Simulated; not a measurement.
# Charge states of V_S in ZnS

An S vacancy (V_S) in ZnS (F4̄3m), in a supercell of 54 atoms, by r²SCAN. Zero on the horizontal axis is the valence edge.

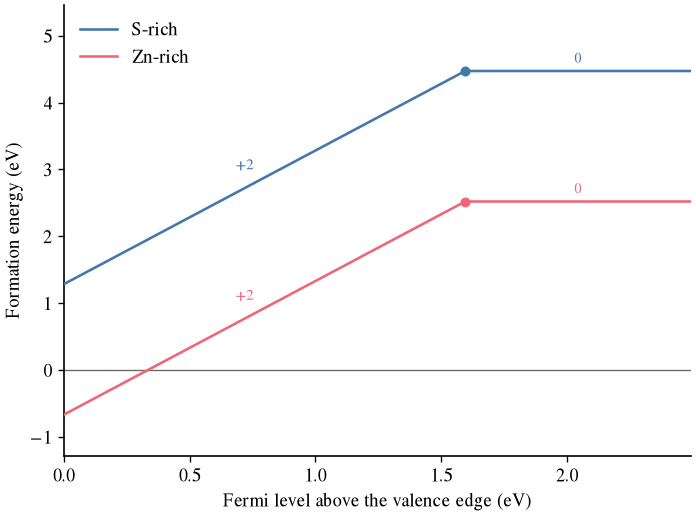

From the valence edge to the conduction edge the lowest charge state goes +2 → 0. The transition level is ε(+2/0) = 1.60 eV, counted from the valence edge. +1 is never the lowest state: the defect goes from +2 straight to 0, which is called negative-U behaviour. ε(0/−1) lies less than 0.2 eV outside the gap, too little to rule it out inside. Going from S-rich to Zn-rich conditions lowers all formation energies by 1.95 eV and leaves the transition levels where they are. Under Zn-rich conditions the energy falls below zero for some positions of the Fermi level, where the crystal would take up the defect by itself. Compounds other than the host aren't considered in these limits. Charge states from +2 to −1 were run. The corrections for finite cell size reach 0.37 eV. The gap is 2.49 eV in r²SCAN, as a rule still less than the measured one.

Values given without a source come from calculations.

Wall times in the study that this comes from, which may hold more runs than are used here, all on 4 threads of Arm Neoverse V2, shared host:

| run | level | formula | atoms | charge | k-mesh | cutoff | runs | wall time |
| --- | --- | --- | --- | --- | --- | --- | --- | --- |
| relaxation of atoms | r2SCAN, spin-polarised | Zn27S26 | 53 | -1 | 1×1×1 | 500 eV | 1 | 16 min |
| relaxation of atoms | r2SCAN | Zn27S26 | 53 | 0 | 1×1×1 | 500 eV | 1 | 3.9 min |
| relaxation of atoms | r2SCAN, spin-polarised | Zn27S26 | 53 | +1 | 1×1×1 | 500 eV | 1 | 10 min |
| relaxation of atoms | r2SCAN | Zn27S26 | 53 | +2 | 1×1×1 | 500 eV | 1 | 3.6 min |
| relaxation of atoms and bands | r2SCAN | ZnS | 2 | 0 | 3×3×3 | 500 eV | 1 | 2.2 s |
| SCF and fields at the nuclei, from a saved state | r2SCAN, spin-polarised | Zn27S26 | 53 | -1 | 2×2×2 | 500 eV | 1 | 5.8 min |
| SCF, from a saved state | r2SCAN | Zn27S26 | 53 | 0 | 2×2×2 | 500 eV | 4 | 2.3 to 4.3 min each |
| SCF and fields at the nuclei, from a saved state | r2SCAN, spin-polarised | Zn27S26 | 53 | +1 | 2×2×2 | 500 eV | 1 | 5.8 min |
| SCF, from a saved state | r2SCAN | Zn27S26 | 53 | +2 | 2×2×2 | 500 eV | 1 | 3 min |
| SCF and bands | r2SCAN | ZnS | 2 | 0 | 6×6×6 | 500 eV | 1 | 2.2 s |
| place-levels (post-processing) | r2SCAN | Zn27S26 | 53 | 0 | – | – | 1 | 0.36 s |

Each time is that of one step. Some steps read the files of earlier runs, which need not all be listed here.
